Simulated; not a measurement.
## Geometry relaxation of Lu2Ga8Co (part 1 of 2)

Lu2Ga8Co (P4/mmm, 11 atoms in the cell), computed with DFT, PBE, plane waves, PAW, no spin polarisation.

The structure derives from a Materials Project entry. Figures and captions count atoms from 1; the log counts them from 0 in places.

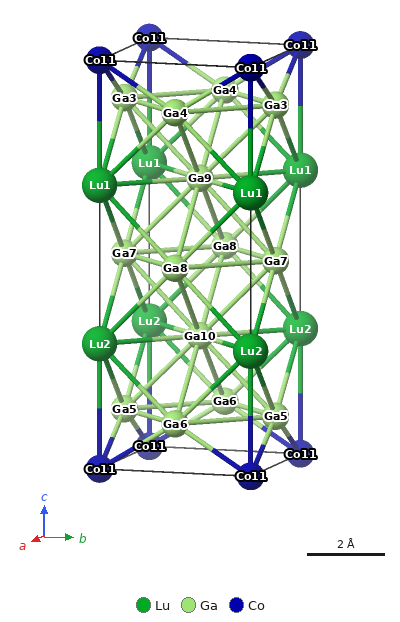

Figure 1. The input geometry (ball-and-stick view of the cell of the calculation, seen slightly off an axis; atoms are numbered from 1 in the order of the input). Near neighbours in the crystal (not all of them lie inside the picture): Lu has 1 Co at 3.29 Å and 12 Ga at 2.88 to 2.93 Å; Ga has 2 Co at 2.43 Å, 7 Ga at 2.56 to 2.92 Å and 2 Lu at 2.88 Å; Ga has 8 Ga at 2.89 to 2.92 Å and 4 Lu at 2.92 to 2.93 Å; Co has 8 Ga at 2.43 Å and 2 Lu at 3.29 Å.

The input
```yaml
crystal:
  lattice:
    - [4.1322152534, 0.0, 0.0]
    - [0.0, 4.1322152534, 0.0]
    - [0.0, 0.0, 10.7386293749]
  atoms:
    - { symbol: Lu, position: [0.0, 0.0, 0.6938406892] }
    - { symbol: Lu, position: [0.0, 0.0, 0.3061593108] }
    - { symbol: Ga, position: [0.5, 0.0, 0.8807325667] }
    - { symbol: Ga, position: [0.0, 0.5, 0.8807325667] }
    - { symbol: Ga, position: [0.5, 0.0, 0.1192674333] }
    - { symbol: Ga, position: [0.0, 0.5, 0.1192674333] }
    - { symbol: Ga, position: [0.5, 0.0, 0.5] }
    - { symbol: Ga, position: [0.0, 0.5, 0.5] }
    - { symbol: Ga, position: [0.5, 0.5, 0.6926067052] }
    - { symbol: Ga, position: [0.5, 0.5, 0.3073932948] }
    - { symbol: Co, position: [0.0, 0.0, 0.0] }
basis:
  ecutwfc: 420
kpoints:
  mp_grid: { grid: [4, 4, 2] }
hamiltonian:
  xc: pbe
scf:
  occupations: { method: fermi_dirac, width: 0.15 }
output:
  forces: true
  stress: true
  eigenvalues: true
  write_density: true
  write_potential: true
  elf: true
  volumetric_format: npy
relax:
  adjacent_minimum: "off"
  f_tol: 0.01
  max_steps: 30
  cell: { stress_tol: 0.1, fix: [volume] }
```

Command:
```bash
dft run input.yaml --threads 2 --pin off --max-ram 5120MiB --backend cpu --events-out ev --progress --plain --runs-dir out
```

What the program printed
```
band count auto-derived: 105 (N_el = 171.0; filled up to band 86; 103 by the electrons, moments and atoms)
Engine: dft, x86_64-unknown-linux-gnu
Pseudopotentials: kind: paw
Pseudopotential: Lu, paw, valence charge 25, recommended cutoff 420 eV (normal), Lu.paw
Pseudopotential: Ga, paw, valence charge 13, recommended cutoff 420 eV (normal), Ga.paw
Pseudopotential: Co, paw, valence charge 17, recommended cutoff 420 eV (normal), Co.paw
Functional definition: PBE
  parameter kappa = 0.804
  parameter beta = 0.06672455060314922
  exchange = pbe_x(kappa = kappa, mu = beta*pi^2/3)
  correlation = pbe_c(beta = beta)
Crystal: 11 atoms, lattice volume = 183.364 Å³
Basis set: ecut = 420 eV, 3579 PW (Γ), exchange–correlation on 60×60×144 points (8 copies of the dense FFT grid, shifted against one another)
Bands: 105, of which v1, the nominal top of the filled ones, is band 86 counted from 1 (85 counted from 0)
Symmetry: 16 space group operations
Space group: P4/mmm (ITA 123), of the structure as read, at distance tolerance 5.7e-5 Å
k-points: 12 of 32
Non-local potential: Lu, projectors of the file, l = 0: 3, l = 1: 2, l = 2: 2, l = 3: 3
Non-local potential: Ga, projectors of the file, l = 0: 2, l = 1: 2, l = 2: 3, l = 3: 1
Non-local potential: Co, projectors of the file, l = 0: 3, l = 1: 2, l = 2: 3, l = 3: 1
PAW form: soft (Blöchl's): semilocal exchange-correlation on the pseudo side does not see the compensation charge
PAW one-centre angular grid: Lu, 590 points (default); XC on 64 Gauss nodes
PAW one-centre angular grid: Ga, 590 points (default); XC on 64 Gauss nodes
PAW one-centre angular grid: Co, 590 points (default); XC on 64 Gauss nodes
Initial density: superposition of atomic densities (neutral atoms: chi_scale 0, normalization atom), corrected by the library's trained network
Initial wavefunctions: pseudopotential atomic-orbital guess
Functional: x = pbe(κ = 0.804, μ = 0.2195149727645171), c = pbe(β = 0.06672455060314922)
SCF iter   1: F=—  HF=-64859.994029 eV  |F-HF|=—  |Δ(HF+E_count)|=         —  Δρ=9.14e-3  dr2=2.55e-1  ethr=1.77e-3  ⟨swp⟩=6.2  Hψ=5558  notcnv=0  defer=2
preconditioner: auto → Kerker (q_TF=auto, 2.697 Å⁻¹)  [metal: Δε(μ)=0.145 eV  Ē_g=14.989 eV  σ=0.150 eV  W_gap=0.23  n_scr=56 (ndim 8)  ℏωp=34.6 eV  f_vac=0.006  D(μ)=4.14/eV (n_scr^D=26)]
SCF iter   2: F=—  HF=-64859.984678 eV  |F-HF|=—  |Δ(HF+E_count)|=   9.35e-3  Δρ=4.06e-3  dr2=8.57e-2  ethr=1.49e-4  ⟨swp⟩=2.0  Hψ=2147  notcnv=0  defer=2
SCF iter   3: F=—  HF=-64859.982496 eV  |F-HF|=—  |Δ(HF+E_count)|=   2.18e-3  Δρ=1.36e-3  dr2=1.24e-2  ethr=5.01e-5  ⟨swp⟩=2.0  Hψ=1697  notcnv=0  defer=2
SCF iter   4: F=—  HF=-64859.978667 eV  |F-HF|=—  |Δ(HF+E_count)|=   3.83e-3  Δρ=7.20e-4  dr2=3.88e-3  ethr=7.24e-6  ⟨swp⟩=2.1  Hψ=1754  notcnv=0  defer=2
SCF iter   5: F=—  HF=-64859.978295 eV  |F-HF|=—  |Δ(HF+E_count)|=   3.72e-4  Δρ=2.71e-4  dr2=3.47e-4  ethr=2.27e-6  ⟨swp⟩=2.2  Hψ=1941  notcnv=0  defer=3
SCF iter   6: F=—  HF=-64859.978260 eV  |F-HF|=—  |Δ(HF+E_count)|=   3.53e-5  Δρ=1.30e-4  dr2=5.74e-5  ethr=2.03e-7  ⟨swp⟩=2.0  Hψ=2270  notcnv=0  defer=3
SCF iter   7: F=—  HF=-64859.978178 eV  |F-HF|=—  |Δ(HF+E_count)|=   8.24e-5  Δρ=5.74e-5  dr2=1.63e-5  ethr=3.36e-8  ⟨swp⟩=2.2  Hψ=2209  notcnv=0  defer=3
SCF iter   8: F=—  HF=-64859.978179 eV  |F-HF|=—  |Δ(HF+E_count)|=   1.12e-6  Δρ=4.26e-5  dr2=4.52e-6  ethr=9.52e-9  ⟨swp⟩=2.9  Hψ=2471  notcnv=0  defer=3
SCF iter   9: F=—  HF=-64859.978176 eV  |F-HF|=—  |Δ(HF+E_count)|=   2.69e-6  Δρ=1.57e-5  dr2=6.05e-7  ethr=2.64e-9  ⟨swp⟩=2.8  Hψ=2392  notcnv=0  defer=3
SCF iter  10: F=—  HF=-64859.978176 eV  |F-HF|=—  |Δ(HF+E_count)|=   4.19e-8  Δρ=7.26e-6  dr2=2.26e-7  ethr=3.54e-10  ⟨swp⟩=2.1  Hψ=2257  notcnv=0  defer=3
SCF iter  11: F=-64859.978176 eV  HF=-64859.978176 eV  |F-HF|=6.44e-8  |Δ(HF+E_count)|=   6.02e-8  Δρ=4.21e-6  dr2=4.46e-8  ethr=5.85e-11  ⟨swp⟩=18.0  Hψ=12909  notcnv=0
SCF 1 converged in 11 iterations: F = -64859.978176 eV  dr2 = 4.46e-8
  greatest PAW one-centre occupation: 1.000 electrons in one spin orbital (limit 2), on the Co atom at site 10 (counted from 0), in its partial waves of l = 1
relax step   1: F+E_penalty+E_count = -64859.97817578 eV  Δ(F+E_penalty+E_count) = +0.000e0 eV  max|allowed force component| = 7.147e-2 eV/Å  Δτ_max = 0.0000 Å  P = +5.527 GPa  Ω = 183.364 Å³  fix = [volume]  reactions: volume +5.527 GPa  (11 SCF iters, dr2 threshold 1.00e-7 eV, accepted)
Initial density: handed on by an earlier stage of this run
Initial wavefunctions: those handed on with the density
iter 1 solved again at ethr=7.18e-5 eV; its pass at ethr=3.10e-3 eV (dr2=1.23e-1 eV) is discarded
SCF iter   1: F=—  HF=-64859.988369 eV  |F-HF|=—  |Δ(HF+E_count)|=         —  Δρ=3.21e-3  dr2=1.22e-1  ethr=7.18e-5  ⟨swp⟩=2.0  Hψ=4586  notcnv=0
preconditioner: auto → Kerker (q_TF=auto, 2.697 Å⁻¹)  [metal: Δε(μ)=0.092 eV  Ē_g=14.985 eV  σ=0.150 eV  W_gap=0.15  n_scr=56 (ndim 8)  ℏωp=34.6 eV  f_vac=0.006  D(μ)=4.41/eV (n_scr^D=26)]
SCF iter   2: F=—  HF=-64859.983522 eV  |F-HF|=—  |Δ(HF+E_count)|=   4.85e-3  Δρ=1.80e-3  dr2=5.93e-2  ethr=7.12e-5  ⟨swp⟩=1.5  Hψ=1299  notcnv=0
SCF iter   3: F=—  HF=-64859.979017 eV  |F-HF|=—  |Δ(HF+E_count)|=   4.50e-3  Δρ=8.20e-4  dr2=4.02e-3  ethr=3.47e-5  ⟨swp⟩=2.0  Hψ=2103  notcnv=0
SCF iter   4: F=—  HF=-64859.978951 eV  |F-HF|=—  |Δ(HF+E_count)|=   6.61e-5  Δρ=4.56e-4  dr2=4.13e-4  ethr=2.35e-6  ⟨swp⟩=2.1  Hψ=2138  notcnv=0
SCF iter   5: F=—  HF=-64859.978651 eV  |F-HF|=—  |Δ(HF+E_count)|=   3.00e-4  Δρ=2.17e-4  dr2=1.15e-4  ethr=2.41e-7  ⟨swp⟩=3.0  Hψ=2967  notcnv=0
SCF iter   6: F=—  HF=-64859.978567 eV  |F-HF|=—  |Δ(HF+E_count)|=   8.35e-5  Δρ=1.08e-4  dr2=4.52e-5  ethr=6.70e-8  ⟨swp⟩=3.0  Hψ=2533  notcnv=0
SCF iter   7: F=—  HF=-64859.978503 eV  |F-HF|=—  |Δ(HF+E_count)|=   6.38e-5  Δρ=6.30e-5  dr2=1.95e-5  ethr=2.64e-8  ⟨swp⟩=2.0  Hψ=2181  notcnv=0
SCF iter   8: F=—  HF=-64859.978501 eV  |F-HF|=—  |Δ(HF+E_count)|=   2.50e-6  Δρ=2.30e-5  dr2=1.95e-6  ethr=1.14e-8  ⟨swp⟩=2.0  Hψ=2210  notcnv=0
SCF iter   9: F=—  HF=-64859.978501 eV  |F-HF|=—  |Δ(HF+E_count)|=   1.63e-7  Δρ=9.59e-6  dr2=3.40e-7  ethr=1.14e-9  ⟨swp⟩=2.1  Hψ=2278  notcnv=0
SCF iter  10: F=-64859.978501 eV  HF=-64859.978501 eV  |F-HF|=2.86e-8  |Δ(HF+E_count)|=   1.30e-8  Δρ=4.19e-6  dr2=3.80e-8  ethr=1.87e-10  ⟨swp⟩=13.2  Hψ=12227  notcnv=0
SCF 2 converged in 10 iterations: F = -64859.978501 eV  dr2 = 3.80e-8
relax step   2: F+E_penalty+E_count = -64859.97850055 eV  Δ(F+E_penalty+E_count) = -3.248e-4 eV  max|allowed force component| = 1.125e-1 eV/Å  Δτ_max = 0.0226 Å  P = +5.403 GPa  Ω = 183.364 Å³  energy of the carried Pulay correction = -1.377e-17 eV  fix = [volume]  reactions: volume +5.403 GPa  (10 SCF iters, dr2 threshold 3.19e-7 eV, accepted)
iter 1 solved again at ethr=1.70e-5 eV; its pass at ethr=3.10e-3 eV (dr2=2.90e-2 eV) is discarded
SCF iter   1: F=—  HF=-64859.982636 eV  |F-HF|=—  |Δ(HF+E_count)|=         —  Δρ=1.40e-3  dr2=2.85e-2  ethr=1.70e-5  ⟨swp⟩=2.1  Hψ=4322  notcnv=0
preconditioner: auto → Kerker (q_TF=auto, 2.697 Å⁻¹)  [metal: Δε(μ)=0.060 eV  Ē_g=14.988 eV  σ=0.150 eV  W_gap=0.10  n_scr=56 (ndim 8)  ℏωp=34.6 eV  f_vac=0.006  D(μ)=4.28/eV (n_scr^D=26)]
SCF iter   2: F=—  HF=-64859.981398 eV  |F-HF|=—  |Δ(HF+E_count)|=   1.24e-3  Δρ=8.18e-4  dr2=1.45e-2  ethr=1.67e-5  ⟨swp⟩=1.3  Hψ=1265  notcnv=0
SCF iter   3: F=—  HF=-64859.980180 eV  |F-HF|=—  |Δ(HF+E_count)|=   1.22e-3  Δρ=4.59e-4  dr2=9.24e-4  ethr=8.45e-6  ⟨swp⟩=2.0  Hψ=2132  notcnv=0
SCF iter   4: F=—  HF=-64859.980142 eV  |F-HF|=—  |Δ(HF+E_count)|=   3.80e-5  Δρ=2.18e-4  dr2=1.33e-4  ethr=5.40e-7  ⟨swp⟩=2.1  Hψ=2151  notcnv=0
SCF iter   5: F=—  HF=-64859.980000 eV  |F-HF|=—  |Δ(HF+E_count)|=   1.42e-4  Δρ=1.39e-4  dr2=4.06e-5  ethr=7.80e-8  ⟨swp⟩=3.0  Hψ=2954  notcnv=0
SCF iter   6: F=—  HF=-64859.979973 eV  |F-HF|=—  |Δ(HF+E_count)|=   2.75e-5  Δρ=5.68e-5  dr2=1.41e-5  ethr=2.38e-8  ⟨swp⟩=3.0  Hψ=2491  notcnv=0
SCF iter   7: F=—  HF=-64859.979973 eV  |F-HF|=—  |Δ(HF+E_count)|=   5.01e-7  Δρ=3.40e-5  dr2=5.29e-6  ethr=8.25e-9  ⟨swp⟩=2.0  Hψ=2107  notcnv=0
SCF iter   8: F=-64859.979972 eV  HF=-64859.979973 eV  |F-HF|=2.74e-7  |Δ(HF+E_count)|=   5.64e-7  Δρ=1.35e-5  dr2=5.94e-7  ethr=4.63e-10  ⟨swp⟩=13.2  Hψ=13724  notcnv=0
SCF 3 converged in 8 iterations: F = -64859.979972 eV  dr2 = 5.94e-7
relax step   3: F+E_penalty+E_count = -64859.97997230 eV  Δ(F+E_penalty+E_count) = -1.472e-3 eV  max|allowed force component| = 3.733e-3 eV/Å  Δτ_max = 0.0114 Å  P = +5.427 GPa  Ω = 183.364 Å³  energy of the carried Pulay correction = +1.405e-15 eV  fix = [volume]  reactions: volume +5.427 GPa  (8 SCF iters, dr2 threshold 7.92e-7 eV, accepted)
Initial wavefunctions: pseudopotential atomic-orbital guess (no wavefunctions were taken with the density)
iter 1 solved again at ethr=5.55e-9 eV; its pass at ethr=3.10e-3 eV (dr2=9.48e-6 eV) is discarded
SCF iter   1: F=—  HF=-64859.980082 eV  |F-HF|=—  |Δ(HF+E_count)|=         —  Δρ=1.36e-5  dr2=5.94e-7  ethr=5.55e-9  ⟨swp⟩=5.9  Hψ=11444  notcnv=0
preconditioner: auto → Kerker (q_TF=auto, 2.697 Å⁻¹)  [metal: Δε(μ)=0.071 eV  Ē_g=14.987 eV  σ=0.150 eV  W_gap=0.12  n_scr=56 (ndim 8)  ℏωp=34.6 eV  f_vac=0.006  D(μ)=4.31/eV (n_scr^D=26)]
SCF iter   2: F=—  HF=-64859.980017 eV  |F-HF|=—  |Δ(HF+E_count)|=   6.54e-5  Δρ=9.82e-6  dr2=3.60e-7  ethr=3.47e-10  ⟨swp⟩=2.0  Hψ=2215  notcnv=0
SCF iter   3: F=—  HF=-64859.980017 eV  |F-HF|=—  |Δ(HF+E_count)|=   6.28e-8  Δρ=8.19e-6  dr2=1.87e-7  ethr=2.11e-10  ⟨swp⟩=2.7  Hψ=2395  notcnv=0
SCF iter   4: F=—  HF=-64859.980017 eV  |F-HF|=—  |Δ(HF+E_count)|=   1.12e-7  Δρ=3.01e-6  dr2=6.54e-8  ethr=1.09e-10  ⟨swp⟩=3.0  Hψ=2597  notcnv=0
SCF iter   5: F=—  HF=-64859.980017 eV  |F-HF|=—  |Δ(HF+E_count)|=   5.30e-9  Δρ=2.03e-6  dr2=2.15e-8  ethr=3.83e-11  ⟨swp⟩=2.0  Hψ=2251  notcnv=0
SCF iter   6: F=—  HF=-64859.980017 eV  |F-HF|=—  |Δ(HF+E_count)|=   4.36e-9  Δρ=1.26e-6  dr2=4.19e-9  ethr=1.26e-11  ⟨swp⟩=2.0  Hψ=2160  notcnv=0
SCF iter   7: F=—  HF=-64859.980017 eV  |F-HF|=—  |Δ(HF+E_count)|=   1.31e-9  Δρ=3.95e-7  dr2=1.24e-9  ethr=2.45e-12  ⟨swp⟩=2.8  Hψ=2343  notcnv=0
SCF iter   8: F=-64859.980017 eV  HF=-64859.980017 eV  |F-HF|=2.04e-10  |Δ(HF+E_count)|=  2.91e-11  Δρ=2.20e-7  dr2=2.35e-10  ethr=1.00e-12  ⟨swp⟩=8.8  Hψ=9798  notcnv=0
SCF 4 converged in 8 iterations: F = -64859.980017 eV  dr2 = 2.35e-10
relax step   4: F+E_penalty+E_count = -64859.98001687 eV  Δ(F+E_penalty+E_count) = -4.457e-5 eV  max|allowed force component| = 3.746e-3 eV/Å  Δτ_max = 0.0000 Å  P = +5.427 GPa  Ω = 183.364 Å³  fix = [volume]  reactions: volume +5.427 GPa  stress off target by 4.31e-3 GPa on what of the cell is left free  SCF on the basis re-selected at this cell (its energy is not comparable with the rows above)  (8 SCF iters)
```

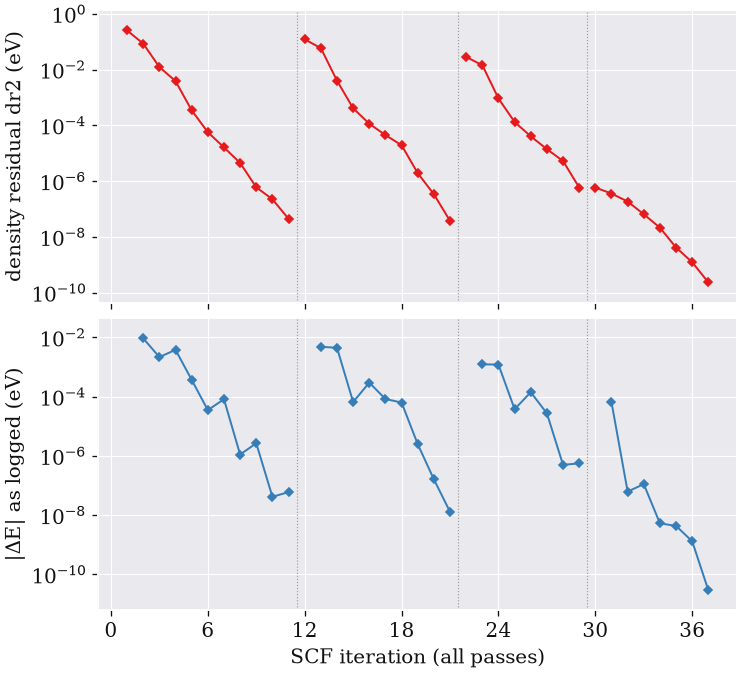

Figure 2. Convergence of the self-consistent field: density residual dr2 and size of the energy change against the SCF iteration. The dotted lines part the SCF passes of the relaxation: geometry steps, rejected trials and re-solves on a re-selected basis. The passes take 11, 10, 8 and 8 iterations.

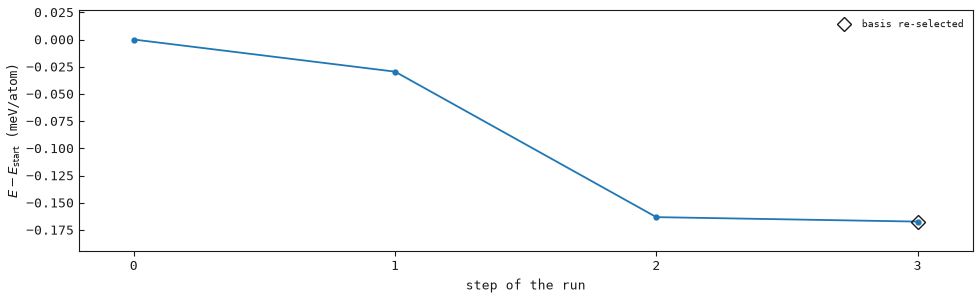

Figure 3. Progress of the relaxation, step by step (the first geometry is step 0 here and step 1 in the log). Over 2 geometry steps the energy falls by 0.2 meV per atom. Largest force component: 0.071 eV/Å at the start, 0.0037 eV/Å at the end. The pressure goes from 5.53 to 5.43 GPa. The largest moves relative to the cell, 0.011 Å, are those of Lu1 and Lu2. Largest moves by element: Lu 0.011 Å, Ga 0.007 Å. Co stays in place. Distances before and after: Ga3–Ga5 2.562 → 2.576 Å, Lu1–Co11 3.288 → 3.301 Å, Lu1–Ga7 2.933 → 2.925 Å, Ga3–Ga9 2.890 → 2.886 Å. The space group stays P4/mmm (No. 123). A last SCF at the same geometry on a re-selected plane-wave basis shifts the energy by next to nothing (0.0 meV per atom). (Atoms are counted from 1 in the order of the input.)

```
basis re-selected at this cell: Δ(F+E_penalty+E_count) = -4.457e-5 eV, ΔP = -0.000 GPa vs the last step (what re-selecting the basis moved, of the pressure what is left beyond the Pulay correction that the steps carried, after the strain that the cell walked since its last selection, with what the two solves' SCF thresholds leave and, on support functions, any second-order correction that the steps lacked; it is no measure of the basis error at this ecutwfc). This SCF's stress stands 4.31e-3 GPa from its target on what of the cell is left free (relax.cell.stress_tol is 1.00e-1 GPa) and its largest allowed force component is 3.75e-3 eV/Å (relax.f_tol is 1.00e-2 eV/Å): within both
SCF converged after 8 iterations
Free energy (F): -64859.980017 eV
Harris-Foulkes:  -64859.980017 eV  (|F-HF|=2.04e-10)
Internal energy: -64859.660047 eV  (E = F + TS)
E sigma→0 (E₀):  -64859.820032 eV
Entropy (-TS):   -0.319970 eV (-29.088 meV/atom)
Fermi energy:    13.868849 eV
```

Run time: the PBE fixed-volume relaxation behind this (11 atoms in its input) took 35 s of wall time on 2 threads of Intel Xeon Platinum 8488C (Sapphire Rapids), with a peak memory of 0.73 GiB. The host was shared, and the program was a development build.
